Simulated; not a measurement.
# Zone-centre vibrations of H₂

H₂ (space group I4/mmm, No. 139); a = 3.303 Å and c = 4.278 Å. The modes were computed with PBEsol+D4 by linear response (a plane-wave cutoff of 420 eV and 8 × 8 × 8 k-points), at the computed lattice constants. Each line is drawn with a width of 8 cm⁻¹, chosen for the plot; the lines are those of transverse modes, and the longitudinal ones of polar modes lie higher.

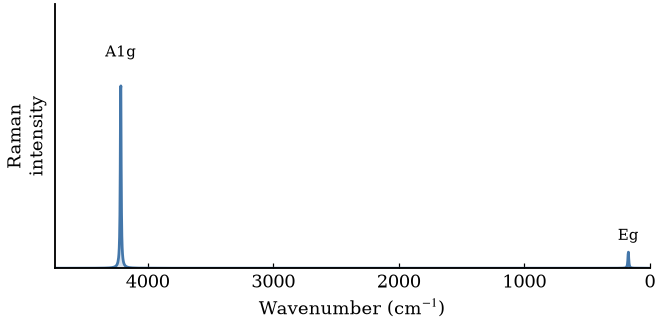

The primitive cell has two atoms, so there are 3 optical modes at the zone centre; they fall on two frequencies. The strongest Raman line is the A1g one at 4215.1 cm⁻¹. No mode appears in both spectra, as must be in a crystal with inversion symmetry. Away from the zone centre this structure has imaginary frequencies with PBEsol+D4, so it isn't stable at this level.

```
frequency (cm⁻¹)  modes  symmetry  Raman (strongest = 100)
           172.1      2        Eg                      8.4
          4215.1      1       A1g                      100
```

Whether H₂ takes this structure at room conditions isn't tested here.

Cost of the run (DFPT phonons and Raman tensors, PBEsol+D4, H, 2 atoms, k-mesh 8×8×8, cutoff 420 eV): 20 s of wall time on 4 threads of Arm Neoverse N1, shared host.
